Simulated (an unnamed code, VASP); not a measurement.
# CrAgSe2: VASP beside the unnamed code

One calculation is typed for both programs; each brings its own data sets and cutoff. How far apart do they land?

Program: the unnamed code. Level of theory: plane waves, with VASP 6.6.1 beside it; relaxation of the atoms at LDA, DFT+U, band structure at LDA and band structure at PBE. Results are calculated unless marked as measured.

In doubt: warnings of the run leave room for a lower electronic state, so energies may not be the lowest and differences between runs may mislead.

## 1. The starting structure

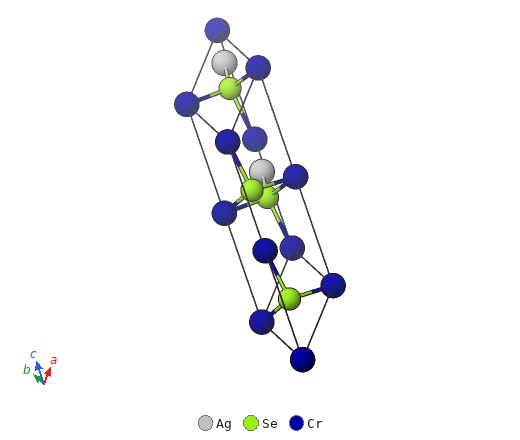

The starting structure, seen slightly off an axis (silver light grey, selenium green, chromium blue). Bonds to atoms that aren't drawn are left out. Some periodic images of atoms are drawn too.

As a file:

```cif
data_structure
_symmetry_space_group_name_H-M 'R3m:H'
_symmetry_Int_Tables_number 160
_cell_length_a 3.6820
_cell_length_b 3.6820
_cell_length_c 21.2300
_cell_angle_alpha 90.000
_cell_angle_beta 90.000
_cell_angle_gamma 120.000
_cell_volume 249.26
loop_
_atom_site_label
_atom_site_type_symbol
_atom_site_symmetry_multiplicity
_atom_site_Wyckoff_symbol
_atom_site_fract_x
_atom_site_fract_y
_atom_site_fract_z
_atom_site_occupancy
Ag1 Ag 3 a 0.66667 0.33333 0.18533 1
Se1 Se 3 a 0.00000 0.00000 0.27500 1
Se2 Se 3 a 0.66667 0.33333 0.06933 1
Cr1 Cr 3 a 0.00000 0.00000 0.00000 1
```

## 2. VASP: relaxation of the atoms, LDA, DFT+U

A relaxation sums small force errors into a geometry.

Lines of VASP's logs that name or quote its potential files are left out.

Input file INCAR:

```
SYSTEM = CrAgSe2
PREC = Accurate
ENCUT = 350
EDIFF = 1E-06
NELM = 100
ISMEAR = 0
SIGMA = 0.03
LREAL = .FALSE.
ALGO = Normal
GGA = CA
NBANDS = 47
ISPIN = 2
MAGMOM = 0 0 0 0 0 0 3 -3
LDAU = .TRUE.
LDAUTYPE = 2
LDAUL = 2 -1 2
LDAUU = 5 0 3.7
LDAUJ = 0 0 0
LDAUPRINT = 1
LASPH = .TRUE.
LMAXMIX = 4
LORBIT = 11
LWAVE = .FALSE.
LCHARG = .FALSE.
KPAR = 8
IBRION = 2
NSW = 40
ISIF = 2
EDIFFG = -0.02
```

Input file POSCAR:

```
CrAgSe2
1.0
    1.8410000000      1.0629018456      7.0766666667
   -1.8410000000      1.0629018456      7.0766666667
    0.0000000000     -4.2516073824     14.1533333334
Ag Se Cr
2 4 2
Direct
    0.8520000000      0.8520000000      0.4260000000
    0.8520000000      0.8520000000      0.9260000000
    0.2750000000      0.2750000000      0.1375000000
    0.2750000000      0.2750000000      0.6375000000
    0.7360000000      0.7360000000      0.3680000000
    0.7360000000      0.7360000000      0.8680000000
    0.0000000000      0.0000000000      0.0000000000
    0.0000000000      0.0000000000      0.5000000000
```

Input file KPOINTS:

```
Automatic mesh
0
Gamma
8 8 4
0 0 0
```

Potentials, in the order of the species: Ag, Se and Cr_pv (LDA family, release 64).

Command:

```console
mpirun -np 8 vasp_std
```

Numbers of over 12 decimals in the logs are rounded to 6 here.

Output:

```text
[banner, memory and clock lines left out]
running    8 mpi-ranks, on    1 nodes
 distrk:  each k-point on    1 cores,    8 groups
 distr:  one band on    1 cores,    1 groups

 POSCAR found type information on POSCAR AgSeCr
 POSCAR found :  3 types and       8 ions
|                                                                             |
|           W    W    AA    RRRRR   N    N  II  N    N   GGGG   !!!           |
|           W    W   A  A   R    R  NN   N  II  NN   N  G    G  !!!           |
|           W    W  A    A  R    R  N N  N  II  N N  N  G       !!!           |
|           W WW W  AAAAAA  RRRRR   N  N N  II  N  N N  G  GGG   !            |
|           WW  WW  A    A  R   R   N   NN  II  N   NN  G    G                |
|           W    W  A    A  R    R  N    N  II  N    N   GGGG   !!!           |
|                                                                             |
|     For optimal performance we recommend to set                             |
|       NCORE = 2 up to number-of-cores-per-socket                            |
|     NCORE specifies how many cores store one orbital (NPAR=cpu/NCORE).      |
|     This setting can greatly improve the performance of VASP for DFT.       |
|     The default, NCORE=1 might be grossly inefficient on modern             |
|     multi-core architectures or massively parallel machines. Do your        |
|     Unfortunately you need to use the default for GW and RPA                |
|     calculations (for HF NCORE is supported but not extensively tested      |
|     yet).                                                                   |
|                                                                             |

 LDA part: xc-table for (Slater(with rela. corr.)+CA(PZ))
 , standard interpolation
|                                                                             |
|           W    W    AA    RRRRR   N    N  II  N    N   GGGG   !!!           |
|           W    W   A  A   R    R  NN   N  II  NN   N  G    G  !!!           |
|           W    W  A    A  R    R  N N  N  II  N N  N  G       !!!           |
|           W WW W  AAAAAA  RRRRR   N  N N  II  N  N N  G  GGG   !            |
|           WW  WW  A    A  R   R   N   NN  II  N   NN  G    G                |
|           W    W  A    A  R    R  N    N  II  N    N   GGGG   !!!           |
|                                                                             |
|     Your reciprocal lattice and k-lattice belong to different lattice       |
|     classes:                                                                |
|                                                                             |
|        The reciprocal lattice is base-centered monoclinic,                  |
|        whereas your k-lattice is rhombohedral (trigonal).                   |
|                                                                             |
|     Results are often still useful ...                                      |
|                                                                             |

 POSCAR, INCAR and KPOINTS ok, starting setup
 FFT: planning ... GRIDC
 FFT: planning ... GRID_SOFT
 FFT: planning ... GRID
 WAVECAR not read
 entering main loop
       N       E                     dE             d eps       ncg     rms          rms(c)
DAV:   1     0.487072505278E+03    0.48707E+03   -0.28367E+04 16448   0.105E+03
DAV:   2    -0.467719703149E+01   -0.49175E+03   -0.47059E+03 15743   0.306E+02
DAV:   3    -0.392077791881E+02   -0.34531E+02   -0.33869E+02 17607   0.834E+01
DAV:   4    -0.399968455246E+02   -0.78907E+00   -0.78778E+00 16871   0.127E+01
DAV:   5    -0.400265046139E+02   -0.29659E-01   -0.29655E-01 23138   0.221E+00    0.188E+01
DAV:   6    -0.419765639365E+02   -0.19501E+01   -0.53096E+01 17740   0.451E+01    0.215E+01
DAV:   7    -0.387438895151E+02    0.32327E+01   -0.17598E+01 17379   0.483E+01    0.743E+00
DAV:   8    -0.388982585995E+02   -0.15437E+00   -0.16223E+00 16874   0.604E+00    0.377E+00
DAV:   9    -0.388968256688E+02    0.14329E-02   -0.18507E-01 18699   0.293E+00    0.974E-01
DAV:  10    -0.389002682209E+02   -0.34426E-02   -0.47177E-02 16259   0.128E+00    0.337E-01
DAV:  11    -0.389006292379E+02   -0.36102E-03   -0.32880E-03 17188   0.244E-01    0.177E-01
DAV:  12    -0.389007620317E+02   -0.13279E-03   -0.46807E-04 18148   0.142E-01    0.877E-02
DAV:  13    -0.389007944224E+02   -0.32391E-04   -0.15240E-04 18117   0.666E-02    0.457E-02
DAV:  14    -0.389008013109E+02   -0.68885E-05   -0.19662E-05 17406   0.264E-02    0.197E-02
DAV:  15    -0.389008043458E+02   -0.30348E-05   -0.54505E-06 16038   0.186E-02    0.616E-03
DAV:  16    -0.389008044567E+02   -0.11097E-06   -0.77306E-07  9516   0.462E-03
   1 F= -.38900804E+02 E0= -.38900804E+02  d E =-.389008E+02  mag=     0.0000
[... from here on, the cycles between the ionic steps are left out ...]
   2 F= -.39255436E+02 E0= -.39255436E+02  d E =-.354632E+00  mag=     0.0000
   3 F= -.39265118E+02 E0= -.39265118E+02  d E =-.364314E+00  mag=     0.0000
   4 F= -.39287747E+02 E0= -.39287747E+02  d E =-.226283E-01  mag=     0.0000
   5 F= -.39295078E+02 E0= -.39295078E+02  d E =-.299599E-01  mag=     0.0000
   6 F= -.39296435E+02 E0= -.39296435E+02  d E =-.135720E-02  mag=     0.0000
   7 F= -.39296755E+02 E0= -.39296755E+02  d E =-.167675E-02  mag=     0.0000
   8 F= -.39296756E+02 E0= -.39296756E+02  d E =-.167749E-02  mag=     0.0000
 curvature:  -1.20 expect dE=-0.113E-03 dE for cont linesearch -0.374E-07
 trial: gam= 0.05871 g(F)=  0.943E-04 g(S)=  0.000E+00 ort = 0.716E-05 (trialstep = 0.143E+01)
 search vector abs. value=  0.101E-03
 bond charge predicted
       N       E                     dE             d eps       ncg     rms          rms(c)
DAV:   1    -0.392961962695E+02    0.55942E-03   -0.46788E-02 19392   0.299E+00    0.109E-01
DAV:   2    -0.392967970636E+02   -0.60079E-03   -0.54992E-03 14664   0.392E-01    0.637E-02
DAV:   3    -0.392968162604E+02   -0.19197E-04   -0.10982E-04 17912   0.561E-02    0.177E-02
DAV:   4    -0.392968153762E+02    0.88427E-06   -0.47339E-06 15772   0.135E-02
   9 F= -.39296815E+02 E0= -.39296815E+02  d E =-.596842E-04  mag=     0.0000
 trial-energy change:   -0.000060  1 .order   -0.000061   -0.000136    0.000014
 step:   1.3007(harm=  1.3007)  dis= 0.00067  next Energy=   -39.296817 (dE=-0.616E-04)
 reached required accuracy - stopping structural energy minimisation
```

OUTCAR, selected parts (step 2):

```text
ion  position               nearest neighbor table
   1  0.852  0.852  0.426-   5 2.46   4 2.85   4 2.85   3 2.85   8 3.14
   2  0.852  0.852  0.926-   6 2.46   3 2.85   3 2.85   4 2.85   7 3.14
   3  0.275  0.275  0.138-   7 2.46   7 2.46   8 2.46   2 2.85   2 2.85   1 2.85
   4  0.275  0.275  0.638-   8 2.46   8 2.46   7 2.46   1 2.85   1 2.85   2 2.85
   5  0.736  0.736  0.368-   1 2.46   8 2.59   8 2.59   7 2.59
   6  0.736  0.736  0.868-   2 2.46   7 2.59   7 2.59   8 2.59
   7  0.000  0.000  0.000-   3 2.46   3 2.46   4 2.46   6 2.59   6 2.59   5 2.59   2 3.14
   8  0.000  0.000  0.500-   4 2.46   4 2.46   3 2.46   5 2.59   5 2.59   6 2.59   1 3.14

  LATTYP: Found a base centered monoclinic cell.
 ALAT       =    14.3120887986
 B/A-ratio  =     0.2572650332
 C/A-ratio  =     0.4455961085
 COS(beta)  =    -0.1485320362

 Subroutine GETGRP returns: Found  2 space group operations
 (whereof  2 operations were pure point group operations)

The static configuration has the point symmetry C_1h.

 Found     78 irreducible k-points:

   k-points           NKPTS =     78   k-points in BZ     NKDIM =     78   number of bands    NBANDS=     47

   dimension x,y,z NGX =    48 NGY =   48 NGZ =   90
   dimension x,y,z NGXF=    96 NGYF=   96 NGZF=  180

   ENCUT  =  350.0 eV  25.72 Ry    5.07 a.u.  11.27 11.27 22.54*2*pi/ulx,y,z

   NELECT =      70.0000    total number of electrons

 k-points in reciprocal lattice and weights: Automatic mesh
   0.00000000  0.00000000  0.00000000       0.004
   0.12500000  0.00000000  0.00000000       0.016
   0.25000000  0.00000000  0.00000000       0.016
   0.37500000 -0.00000000  0.00000000       0.016
   0.50000000  0.00000000  0.00000000       0.008
   0.12500000  0.12500000  0.00000000       0.008
   0.25000000  0.12500000  0.00000000       0.016
   0.37500000  0.12500000  0.00000000       0.016
   0.50000000  0.12500000  0.00000000       0.016
[...]
o =  0.9095  v =  0.0000  0.0000  0.0000  0.0000  0.0000 -0.8287  0.0000 -0.0000  0.5596  0.0000      0.0000  0.0000  0.0000  0.0000  0.0000  0.0000  0.0000  0.0000  0.0000  0.0000
  o =  0.9104  v =  0.0000  0.0000  0.0000  0.0000  0.0000  0.0000 -0.3276  0.8121  0.0000  0.4829      0.0000  0.0000  0.0000  0.0000  0.0000  0.0000  0.0000  0.0000  0.0000  0.0000

 average (electrostatic) potential at core
       1 -73.0572       2 -73.0572       3 -59.3330       4 -59.3330       5 -59.1127
       6 -59.1127       7 -72.0746       8 -72.0746

 E-fermi :   5.2695

 spin component 1
 k-point     1 :       0.0000    0.0000    0.0000
  band No.  band energies     occupation
    ...
     31       3.4037      1.00000
     32       3.4845      1.00000
     33       3.8866      1.00000
     34       5.0163      1.00000
     35       5.0197      1.00000
     36       6.1872      0.00000
     37       6.3483      0.00000
     38       6.4002      0.00000
     39       6.9878      0.00000
     40       7.8614      0.00000
    ...

 k-point     2 :       0.1250    0.0000    0.0000
  band No.  band energies     occupation
    ...
     31       3.0874      1.00000
     32       3.3616      1.00000
     33       3.9355      1.00000
     34       4.2897      1.00000
     35       4.7901      1.00000
     36       5.7988      0.00000
     37       6.2932      0.00000
     38       6.8299      0.00000
     39       7.4952      0.00000
     40       7.7273      0.00000
    ...

 k-point     3 :       0.2500    0.0000    0.0000
  band No.  band energies     occupation
    ...
     31       3.0531      1.00000
     32       3.0885      1.00000
     33       3.3579      1.00000
     34       4.1769      1.00000
     35       4.3357      1.00000
     36       5.4579      0.00000
     37       6.3901      0.00000
     38       7.1018      0.00000
     39       7.4548      0.00000
     40       7.7508      0.00000
    ...

 k-point     4 :       0.3750   -0.0000    0.0000
  band No.  band energies     occupation
    ...
     31       2.9218      1.00000
     32       2.9871      1.00000
     33       3.3338      1.00000
     34       3.5816      1.00000
     35       3.8262      1.00000
     36       5.8180      0.00000
     37       6.3644      0.00000
     38       7.1251      0.00000
     39       7.3919      0.00000
     40       7.8217      0.00000
    ...

 k-point     5 :       0.5000    0.0000    0.0000
  band No.  band energies     occupation
    ...
     31       2.9602      1.00000
     32       3.0465      1.00000
     33       3.2537      1.00000
     34       3.3925      1.00000
     35       3.4852      1.00000
     36       5.9545      0.00000
     37       6.3443      0.00000
     38       7.0449      0.00000
     39       7.4289      0.00000
     40       7.9165      0.00000
    ...

 k-point     6 :       0.1250    0.1250    0.0000
  band No.  band energies     occupation
    ...
     31       3.3882      1.00000
     32       3.6967      1.00000
     33       3.8108      1.00000
     34       4.3239      1.00000
     35       4.7708      1.00000
     36       5.7230      0.00000
     37       6.5493      0.00000
     38       6.8074      0.00000
     39       7.1166      0.00000
     40       7.7621      0.00000
    ...

  Total       -2.1659760     -2.8573091     -5.2717381      0.0000000     -0.0874302      0.0000000
  in kB      -20.8836925    -27.5493191    -50.8285207      0.0000000     -0.8429756      0.0000000
  external PRESSURE =     -33.0871775 kB  Pullay stress =       0.0000000 kB

  energy-cutoff  :      350.00
  volume of cell :      166.17
      direct lattice vectors                 reciprocal lattice vectors
     1.841000000  1.062901846  7.076666667     0.271591526  0.156803441  0.047103156
    -1.841000000  1.062901846  7.076666667    -0.271591526  0.156803441  0.047103156
     0.000000000 -4.251607382 14.153333333     0.000000000 -0.156803441  0.023551578

 POSITION                                       TOTAL-FORCE (eV/Angst)
 -----------------------------------------------------------------------------------
      0.00000     -0.00145     18.14178         0.000000     -0.001274     -0.000317
      0.00000     -2.12725     25.21845         0.000000     -0.001274     -0.000317
      0.00000      0.00418      5.70589         0.000000      0.000295      0.001011
      0.00000     -2.12162     12.78255         0.000000      0.000295      0.001011
      0.00000     -0.00426     15.61299         0.000000     -0.000074     -0.004161
      0.00000     -2.13007     22.68965         0.000000     -0.000074     -0.004161
      0.00000      0.00153      0.09084         0.000000      0.001054      0.003466
      0.00000     -2.12427      7.16750         0.000000      0.001054      0.003466
 -----------------------------------------------------------------------------------
    total drift:                               -0.000000     -0.000330     -0.002031

  FREE ENERGIE OF THE ION-ELECTRON SYSTEM (eV)
  ---------------------------------------------------
  free  energy   TOTEN  =       -39.2968153762 eV

  energy  without entropy=      -39.2968153762  energy(sigma->0) =      -39.29681538

 reached required accuracy - stopping structural energy minimisation

 total charge
# of ion       s       p       d       tot
------------------------------------------
    1        0.318   0.226   9.466  10.011
    2        0.318   0.226   9.466  10.011
    3        1.451   2.395   0.037   3.883
    4        1.451   2.395   0.037   3.883
    5        1.449   2.397   0.036   3.882
    6        1.449   2.397   0.036   3.882
    7        0.275   6.249   4.051  10.575
    8        0.275   6.249   4.051  10.575
--------------------------------------------------
tot          6.985  22.535  27.182  56.702

 magnetization (x)
# of ion       s       p       d       tot
------------------------------------------
    1       -0.000  -0.002  -0.001  -0.003
    2        0.000   0.002   0.001   0.003
    3       -0.002  -0.033   0.002  -0.033
    4        0.002   0.033  -0.002   0.033
    5        0.002   0.048  -0.003   0.048
    6       -0.002  -0.048   0.003  -0.048
    7        0.024   0.022   3.126   3.172
    8       -0.024  -0.022  -3.126  -3.172
--------------------------------------------------
tot          0.000   0.000   0.000   0.000

[... 1 further part left out ...]
```

[end of part 1 of 3]

[Lines on the potential files, build, host, timing and source positions are cut from VASP's logs without a mark.]

[Logs are printed without paths, hosts, clocks, repeated set-up lines and the standing remarks that a program may print on its own settings, such as how far it seeks lower states.]

[Hosts, paths, dates, database ids (printed as entryN), source tags and the programs' standing remarks are cut or masked in the printed files.]
